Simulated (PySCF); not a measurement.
# P2 (diphosphorus) at r2SCAN/def2-TZVPPD

Aim: the vertical ionisation energy of P2 (diphosphorus) at r2SCAN/def2-TZVPPD, from 2 runs. The job is set up through a Python script.

The calculation is run with PySCF 2.14.0.

1 further run of the same task is left out (set aside as unsound or not needed).

**What was measured.**

From NIST CCCBDB, for the gas: vertical ionisation energy 10.62 eV.

How close the calculation comes is told below.

## 1. The system as given

P2: 2 atoms, total charge 0, spin state singlet. SMILES: `P#P`. Geometry: the measured bond length.

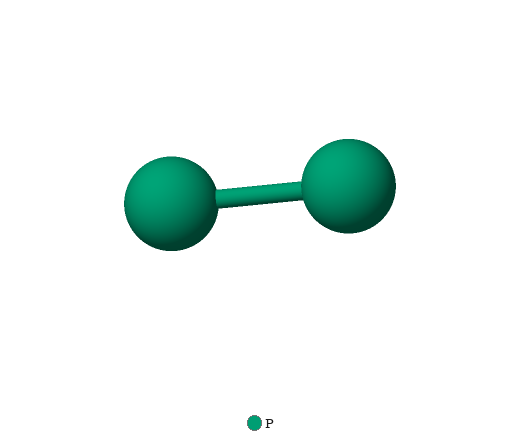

The structure, seen from a chosen angle (phosphorus teal).

## 2. The energy at r2SCAN/def2-TZVPPD

geometry.xyz

```xyz
2
P2
P      0.000000     0.000000     0.000000
P      0.000000     0.000000     1.893400
```

calc.py

```python
# diphosphorus
from pyscf import gto, dft

mol = gto.M(
    atom='geometry.xyz',
    basis='def2-tzvppd',
    verbose=3,
    max_memory=1860,
)

mf = dft.RKS(mol)
mf.xc = 'r2scan'
mf.grids.level = 5
mf.conv_tol = 1e-10
mf.kernel()
if not mf.converged:
    mf = mf.newton().run(mf.mo_coeff, mf.mo_occ)

e_final = mf.e_tot
print('E(%s) = %.9f' % ('R2SCAN', e_final))
```

Run with:

```bash
$ OMP_NUM_THREADS=1 python calc.py
```

The log of the run:

```text
converged SCF energy = -682.656234578888
E(R2SCAN) = -682.656234579
```

Wall time 9.6 s (1 thread of Intel Xeon Platinum 8259CL at 2.50GHz (Skylake/Cascade Lake), shared host); peak memory 0.51 GiB.

## 3. The doublet cation, same level

calc.py

```python
from pyscf import gto, dft

system = gto.M(
    atom='P 0.000000 0.000000 0.000000; P 0.000000 0.000000 1.893400',
    basis='def2-tzvppd',
    spin=1,
    verbose=3,
    max_memory=1860,
    charge=1,
)

mf = dft.UKS(system, xc='r2scan')
mf.grids.level = 5
mf.conv_tol = 1e-10
mf.kernel()
if not mf.converged:
    mf = mf.newton().run(mf.mo_coeff, mf.mo_occ)

e_final = mf.e_tot
print('E(%s) = %.9f' % ('R2SCAN', e_final))
```

Run with:

```bash
$ OMP_NUM_THREADS=1 python calc.py
```

The log of the run:

```text
WARN: HOMO -0.298047574585928 >= LUMO -0.298047574585925

WARN: HOMO -0.542281558189507 >= LUMO -0.542281558189486

converged SCF energy = -682.269505532594  <S^2> = 0.75687853  2S+1 = 2.0068667
E(R2SCAN) = -682.269505533
```

Run time: 18 s. Hardware: 1 thread of Intel Xeon Platinum 8259CL at 2.50GHz (Skylake/Cascade Lake), shared host; peak memory 0.51 GiB.

## 4. Outcome

Level: r2SCAN/def2-TZVPPD.

| quantity | value |
| --- | --- |
| singlet P2: total energy | -682.65623 Eh |
| singlet P2: dipole moment | 0.00 D |
| singlet P2: HOMO energy | -7.38 eV |
| singlet P2: LUMO energy | -3.33 eV |
| singlet P2: HOMO–LUMO gap | 4.05 eV |
| doublet cation: total energy | -682.26951 Eh |
| doublet cation: HOMO energy (highest over α and β) | -14.49 eV |
| doublet cation: LUMO energy (lowest over α and β) | -13.58 eV |
| doublet cation: ⟨S²⟩ | 0.757 |
| vertical ionisation energy (to the doublet cation) | 10.523 eV |

**Reading.** Removing an electron at fixed nuclei costs 10.52 eV (1015 kJ/mol). The negative HOMO energy of the first species, 7.38 eV, lies 3.14 eV below that difference. The measured vertical value is 10.62 eV (NIST CCCBDB): this level is 0.10 eV (0.9 %) too low.
